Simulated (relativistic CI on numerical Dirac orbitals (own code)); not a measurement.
**Relativistic CI calculation, with input and output: Cu⁶⁺**

- system: Cu⁶⁺.
- method: Dirac-Coulomb-Breit CI, KLI orbitals optimised for each configuration, model QED (radiative potential, 1s self-energy scaled to tabulated hydrogen-like ionisation energies) (relativistic CI on numerical Dirac orbitals, in-house)

Input:
```
atom Cu  Z=29  charge=6  electrons=23
nucleus A=63  rms_radius_fm=3.8823
hamiltonian dirac-coulomb  breit=on  qed=on  c_scale=1
orbitals kli  potential=per-configuration
slater_scale 1
correlation none
mixing on
configurations
  [Ar] 3d5
end
```

The run was one of a batch that the task file lists, launched with:
```bash
python <driver script> task.json out
```

The program writes its results to a structured record and prints no log; tables and figures of this report are taken from that record.

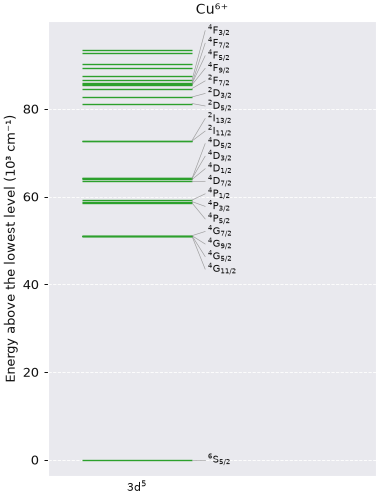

**Figure 1.** Level diagram of Cu⁶⁺ (copper, Z = 29). The lowest level is 3d⁵ ⁶S₅/₂. The first excited level, 3d⁵ ⁴G₁₁/₂, lies at 50,900 cm⁻¹. All levels drawn have even parity, so no electric dipole line joins them. The levels are close to LS coupling (mean leading weight 90 % in LS and 55 % in jj).

| Configuration | Level | E (cm⁻¹) | Lifetime (s; – stable or not computed) |
| --- | --- | --- | --- |
| 3d⁵ | ⁶S₅/₂ | 0 | – |
| 3d⁵ | ⁴G₁₁/₂ | 50,950 | – |
| 3d⁵ | ⁴G₅/₂ | 51,050 | 2.2×10³ |
| 3d⁵ | ⁴G₉/₂ | 51,080 | 1.3×10⁴ |
| 3d⁵ | ⁴G₇/₂ | 51,100 | 1.8×10⁵ |
| 3d⁵ | ⁴P₅/₂ | 58,550 | 7.5×10⁻² |
| 3d⁵ | ⁴P₃/₂ | 58,860 | 1.1×10⁻¹ |
| 3d⁵ | ⁴P₁/₂ | 59,200 | 4.9×10² |
| 3d⁵ | ⁴D₇/₂ | 63,450 | 2.6×10⁰ |
| 3d⁵ | ⁴D₁/₂ | 63,900 | 1.2×10⁰ |
| 3d⁵ | ⁴D₃/₂ | 64,130 | 6.8×10⁻¹ |
| 3d⁵ | ⁴D₅/₂ | 64,130 | 5.1×10⁻¹ |
| 3d⁵ | ²I₁₁/₂ | 72,690 | 8.2×10⁰ |
| 3d⁵ | ²I₁₃/₂ | 72,780 | 2.6×10² |
| 3d⁵ | ²D₅/₂ | 81,220 | 9.6×10⁻² |
| 3d⁵ | ²D₃/₂ | 82,720 | 2.3×10⁻¹ |
| 3d⁵ | ²F₇/₂ | 84,640 | 1.5×10⁻¹ |
| 3d⁵ | ⁴F₉/₂ | 85,500 | 2.2×10⁻¹ |

Summary:

- outcome: converged
- lowest level: 3d⁵ ⁶S₅/₂
- first excited level: 3d⁵ ⁴G₁₁/₂, 50,947 cm⁻¹
- levels computed: 37
- SCF iterations: 11
- hardware: 1 thread of AMD EPYC (Zen 5), 64 GiB of memory available, shared host

Notes:

Limits: configurations can be misplaced by up to about 7 % of their energy; only a limited list of configurations is included, so lower levels can be missing; one configuration only, so levels of others that fall in the range are missing.

The calculation behind this took 0.03 s of wall time on one thread of AMD EPYC 9R45 (Zen 5). The machine was shared with other jobs.
